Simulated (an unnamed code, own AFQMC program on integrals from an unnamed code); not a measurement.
# WCl (quartet): AFQMC on the coupled-cluster ladder at distance W1–Cl2 = 3.516 Å, def2-TZVP

Aim: compute WCl (quartet) with auxiliary-field quantum Monte Carlo on the same integrals as coupled cluster, and set the energies side by side.

Method: def2-TZVP, frozen cores; program: unnamed code, Gaussian basis, and an in-house AFQMC program on its integrals; all values are calculated.

To be run: PBE (unrestricted); r2SCAN (unrestricted); PBE0 (unrestricted); CCSD(T) on ROHF; B3LYP (unrestricted); wB97M-V (unrestricted); B2PLYP (unrestricted); Phaseless AFQMC, CISD trial on ROHF; CCSD(T) on UHF; Phaseless AFQMC, CISD trial on UHF.

9 further runs of the same task are left out: 2 for a known fault of the program, 7 that didn't finish.

### Step 1. The geometry

The geometry derives from a PBE0/def2-TZVP stationary point (not a proven minimum). One bond is set to the value named and the two fragments are kept rigid. No spin-orbit coupling is included. Elements past krypton take def2 core potentials.

2 atoms, charge 0, spin multiplicity 4.

Atoms are counted from 1 here; the program's logs count them from 0.

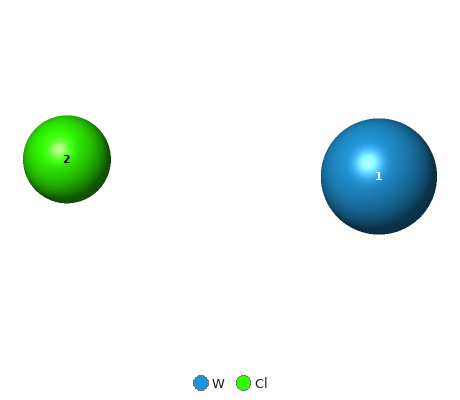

The structure; tungsten blue, chlorine green; atoms are numbered from 1 in the order of the file.

### Step 2. PBE (unrestricted)

File in.yaml:

```yaml
crystal:
  periodic: [false, false, false]
  atoms:
    - {symbol: W, position_ang: [0.000000, 0.000000, 0.000000]}
    - {symbol: Cl, position_ang: [0.000000, 0.000000, 3.516000]}
basis:
  gaussian: {orbitals: def2-TZVP}
magnetization: {spin_polarized: true, initial_magnetization: 3}
hamiltonian: {xc: {name: PBE}}
output: {orbitals: {seedname: orbitals}}
```

The run is started by

```
> dft run in.yaml --threads 1 --pin off --events-out ev --progress --plain --max-ram 8192MiB --backend cpu
```

What it wrote:

```text
Functional definition: PBE
  name "PBE"
  cite "Perdew, Burke & Ernzerhof, Phys. Rev. Lett. 77, 3865 (1996) doi:10.1103/PhysRevLett.77.3865"
  parent pbe
  parameter kappa = 0.804
  parameter beta = 0.06672455060314922
  exchange = pbe_x(kappa = kappa, mu = beta*pi^2/3)
  correlation = pbe_c(beta = beta)
580 factors; their error is unknown
mean field evaluation 1: about -14334.0385 eV, gradient 2.0e1 eV
mean field evaluation 2: about -14081.3384 eV, gradient 1.3e2 eV
mean field evaluation 4: about -14208.5853 eV, gradient 1.2e2 eV
mean field evaluation 8: about -14338.9679 eV, gradient 7.0e-1 eV
mean field evaluation 16: about -14339.1148 eV, gradient 3.9e-1 eV
mean field evaluation 32: about -14261.3420 eV, gradient 3.7e1 eV
mean field evaluation 64: about -14339.1090 eV, gradient 2.0e-1 eV
mean field evaluation 96: about -14338.9632 eV, gradient 1.6e0 eV
mean field evaluation 128: about -14338.9662 eV, gradient 6.1e-1 eV
mean field evaluation 160: about -14338.6502 eV, gradient 1.2e0 eV
mean field evaluation 192: about -14336.7797 eV, gradient 6.1e-1 eV
mean field evaluation 224: about -14338.6564 eV, gradient 4.6e0 eV
mean field evaluation 256: about -14338.3549 eV, gradient 3.7e0 eV
mean field evaluation 288: about -14336.0429 eV, gradient 1.1e1 eV
mean field evaluation 320: about -14339.0994 eV, gradient 8.3e-1 eV
mean field -14339.11654274 eV, -526.9528135433 hartree, gradient 9.8e-6 eV, S^2 4.811318; 22 other end points of the search recorded, 0 dependent functions left out
reference -14339.11657632 eV, -526.9528147776 hartree; 17, 14 occupied and 60, 63 virtual orbitals, 580 factors
Total energy: -14339.11657632 eV, -526.9528147776 hartree
```

Wall time 25 s (1 thread of AMD EPYC 7R13 (Zen 3), shared host); peak memory 1.7 GiB.

From the report: ⟨S²⟩ of the determinant 4.811 (pure quartet: 3.75). The determinant is far from a pure spin state, so its energy mixes those of several spin states (harmless only where they are near-degenerate, as at dissociation).

### Step 3. r2SCAN (unrestricted)

Changes to in.yaml since step 2:

```diff
@@ -8,3 +8,2 @@
 magnetization: {spin_polarized: true, initial_magnetization: 3}
-hamiltonian: {xc: {name: PBE}}
-output: {orbitals: {seedname: orbitals}}
+hamiltonian: {xc: {name: r2SCAN}}
```

Same command.

What it wrote (excerpt; [...] marks lines left out):

```text
Functional definition: r2SCAN
  name "r2SCAN"
  cite "Furness, Kaplan, Ning, Perdew & Sun, J. Phys. Chem. Lett. 11, 8208 (2020) doi:10.1021/acs.jpclett.0c02405"
  cite "Furness, Kaplan, Ning, Perdew & Sun, J. Phys. Chem. Lett. 11, 9248 (2020) doi:10.1021/acs.jpclett.0c03077"
  parent r2scan
[...]
580 factors; their error is unknown
[...]
mean field -14343.55193690 eV, -527.1158112722 hartree, gradient 8.0e-6 eV, S^2 4.944535; 34 other end points of the search recorded, 0 dependent functions left out
reference -14343.55195305 eV, -527.1158118659 hartree; 17, 14 occupied and 60, 63 virtual orbitals, 580 factors
Total energy: -14343.55195305 eV, -527.1158118659 hartree
```

Run time: 99 s. Hardware: 1 thread of AMD EPYC 7R13 (Zen 3), shared host; peak memory 1.7 GiB.

From the report: ⟨S²⟩ of the determinant 4.945 (pure quartet: 3.75). The determinant is far from a pure spin state, so its energy mixes those of several spin states (harmless only where they are near-degenerate, as at dissociation).

### Step 4. PBE0 (unrestricted)

Changes to in.yaml since step 3:

```diff
@@ -8,2 +8,3 @@
 magnetization: {spin_polarized: true, initial_magnetization: 3}
-hamiltonian: {xc: {name: r2SCAN}}
+hamiltonian: {xc: {name: PBE0}}
+output: {orbitals: {seedname: orbitals}}
```

Launched as before.

What it wrote (excerpt; [...] marks lines left out):

```text
Functional definition: PBE0
  name "PBE0"
  cite "Adamo & Barone, J. Chem. Phys. 110, 6158 (1999) doi:10.1063/1.478522"
  cite "Perdew, Burke & Ernzerhof, Phys. Rev. Lett. 77, 3865 (1996) doi:10.1103/PhysRevLett.77.3865"
  parent pbe
[...]
668 factors; their error is unknown
[...]
mean field -14338.77029689 eV, -526.9400892432 hartree, gradient 7.8e-6 eV, S^2 4.907473; 21 other end points of the search recorded, 0 dependent functions left out
reference -14338.77032228 eV, -526.9400901763 hartree; 17, 14 occupied and 60, 63 virtual orbitals, 668 factors
Total energy: -14338.77032228 eV, -526.9400901763 hartree
```

Run time: 35 s. Hardware: 1 thread of AMD EPYC 7R13 (Zen 3), shared host; peak memory 1.7 GiB.

From the report: ⟨S²⟩ of the determinant 4.907 (pure quartet: 3.75). The determinant is far from a pure spin state, so its energy mixes those of several spin states (harmless only where they are near-degenerate, as at dissociation).

### Step 5. CCSD(T) on ROHF

File in.yaml:

```yaml
crystal:
  periodic: [false, false, false]
  atoms:
    - {symbol: W, position_ang: [0.000000, 0.000000, 0.000000]}
    - {symbol: Cl, position_ang: [0.000000, 0.000000, 3.516000]}
basis:
  gaussian: {orbitals: def2-TZVP}
magnetization: {spin_polarized: false, initial_magnetization: 3}
correlation: {method: ccsd_t, electrons: outside_noble_gas, hamiltonian_folder: ham}
```

The run is started by

```
> dft run in.yaml --threads 1 --pin off --events-out ev --progress --plain --max-ram 24576MiB --backend cuda --devices 0, --max-vram 18GiB
```

What it wrote (excerpt; [...] marks lines left out):

```text
Functional definition: HF
  name "HF"
  cite "Fock, Z. Phys. 61, 126 (1930) doi:10.1007/BF01340294"
  parent pbe
[...]
580 factors; integrals over basis functions are off by at most 5.0e-4 eV
[...]
mean field -14306.46717672 eV, -525.7529714727 hartree, gradient 1.2e-6 eV, S^2 3.750000; 45 other end points of the search recorded, 0 dependent functions left out
[...]
determinant -14306.46717672 eV, -525.7529714727 hartree, with singles and doubles -14314.90457113 eV, -526.0630399982 hartree
determinant -14306.32804213 eV, -525.7478583708 hartree, with singles and doubles -14314.40632710 eV, -526.0447298677 hartree
determinant -14306.32066747 eV, -525.7475873571 hartree, with singles and doubles -14314.41602884 eV, -526.0450864003 hartree
determinant -14306.28048049 eV, -525.7461105127 hartree, with singles and doubles -14314.53132831 eV, -526.0493235777 hartree
[...]
determinant -14306.20953773 eV, -525.7435034144 hartree, with singles and doubles -14314.78125076 eV, -526.0585080584 hartree
determinant -14305.85238795 eV, -525.7303784023 hartree, with singles and doubles -14314.69255796 eV, -526.0552486578 hartree
unrestricted determinant -14307.78045386 eV, -525.8012335174 hartree, S^2 5.0402
9 core orbitals not correlated: weight in the atoms' cores, before any rotation towards them, 1.000 or more for the frozen orbitals, at most 0.000 for the correlated occupied ones
reference -14306.46717672 eV, -525.7529714727 hartree; 8, 5 occupied and 60, 63 virtual orbitals, 580 factors
second order -7.32241199 eV of doubles, -0.03074220 eV of singles
cycle   1  -8.79295183 eV  change    1.4e-6 eV  update   6.2e-6
[...]
cycle   8  -8.79298346 eV  change   -1.2e-6 eV  update   2.0e-6
perturbative correction -0.81489353 eV, -0.0299467849 hartree
WARN: the results are in doubt because among natural orbitals the method converges to other amplitudes
Total energy: -14316.07505371 eV, -526.1060544397 hartree
In doubt: among natural orbitals the method converges to other amplitudes
```

It took 3 min on 1 × NVIDIA H100 80GB HBM3 with 1 thread of AMD EPYC 7R13 (Zen 3), shared host; peak host memory 1.7 GiB.

From the report: correlation -9.6079 eV; T1 0.248; largest double amplitude 0.21. Mind the lines of doubt at the end of the log.

This run also writes the integrals to the folder ham.

### Step 6. B3LYP (unrestricted)

File in.yaml:

```yaml
crystal:
  periodic: [false, false, false]
  atoms:
    - {symbol: W, position_ang: [0.000000, 0.000000, 0.000000]}
    - {symbol: Cl, position_ang: [0.000000, 0.000000, 3.516000]}
basis:
  gaussian: {orbitals: def2-TZVP}
magnetization: {spin_polarized: true, initial_magnetization: 3}
hamiltonian: {xc: {name: B3LYP}}
```

The run is started by

```
> dft run in.yaml --threads 1 --pin off --events-out ev --progress --plain --max-ram 8192MiB --backend cpu
```

What it wrote (excerpt; [...] marks lines left out):

```text
Functional definition: B3LYP
  name "B3LYP"
  cite "Stephens, Devlin, Chabalowski & Frisch, J. Phys. Chem. 98, 11623 (1994) doi:10.1021/j100096a001"
  cite "Becke, Phys. Rev. A 38, 3098 (1988) doi:10.1103/PhysRevA.38.3098"
  cite "Lee, Yang & Parr, Phys. Rev. B 37, 785 (1988) doi:10.1103/PhysRevB.37.785"
  cite "Vosko, Wilk & Nusair, Can. J. Phys. 58, 1200 (1980) doi:10.1139/p80-159"
[...]
656 factors; their error is unknown
[...]
mean field -14344.39513348 eV, -527.1467981753 hartree, gradient 9.5e-6 eV, S^2 4.757973; 20 other end points of the search recorded, 0 dependent functions left out
reference -14344.39533704 eV, -527.1468056558 hartree; 17, 14 occupied and 60, 63 virtual orbitals, 656 factors
Total energy: -14344.39533704 eV, -527.1468056558 hartree
```

It took 32 s on 1 thread of AMD EPYC 7R13 (Zen 3), shared host; peak memory 1.7 GiB.

From the report: ⟨S²⟩ of the determinant 4.758 (pure quartet: 3.75). The determinant is far from a pure spin state, so its energy mixes those of several spin states (harmless only where they are near-degenerate, as at dissociation).

### Step 7. wB97M-V (unrestricted)

Changes to in.yaml since step 6:

```diff
@@ -8,2 +8,3 @@
 magnetization: {spin_polarized: true, initial_magnetization: 3}
-hamiltonian: {xc: {name: B3LYP}}
+hamiltonian: {xc: {name: wB97M-V}}
+output: {orbitals: {seedname: orbitals}}
```

The command is unchanged.

What it wrote (excerpt; [...] marks lines left out):

```text
Functional definition: wB97M-V
  name "wB97M-V"
  cite "Mardirossian & Head-Gordon, J. Chem. Phys. 144, 214110 (2016) doi:10.1063/1.4952647"
  cite "Becke, J. Chem. Phys. 107, 8554 (1997) doi:10.1063/1.475007"
  cite "Vydrov & Van Voorhis, J. Chem. Phys. 133, 244103 (2010) doi:10.1063/1.3521275"
  # Of w^i u^j: cxij and so on, Table III.
[...]
  gx(w, u) = 1 - cx + cx01*u + cx10*w
  gss(w, u) = css00 + css04*u^4 + css10*w + css20*w^2 + css43*w^4*u^3
  gos(w, u) = cos00 + cos10*w + (cos20 + cos21*u)*w^2 + (cos60 + cos61*u)*w^6
[...]
      + integral(e_c_pw_mod_opposite_spin*gos(b97_w_opposite, b97_u_opposite)) + vv10(b, c)
631 factors; their error is unknown
116 factors; integrals over basis functions are off by at most 8.6e-5 eV
[...]
mean field -14339.98332098 eV, -526.9846670562 hartree, gradient 7.7e-6 eV, S^2 4.691673; 19 other end points of the search recorded, 0 dependent functions left out
reference -14339.98335887 eV, -526.9846684487 hartree; 17, 14 occupied and 60, 63 virtual orbitals, 631 factors
Total energy: -14339.98335887 eV, -526.9846684487 hartree
```

Run time: 3.4 min. Hardware: 1 thread of AMD EPYC 7R13 (Zen 3), shared host; peak memory 1.7 GiB.

From the report: ⟨S²⟩ of the determinant 4.692 (pure quartet: 3.75). The determinant is far from a pure spin state, so its energy mixes those of several spin states (harmless only where they are near-degenerate, as at dissociation).

[end of part 1 of 2]
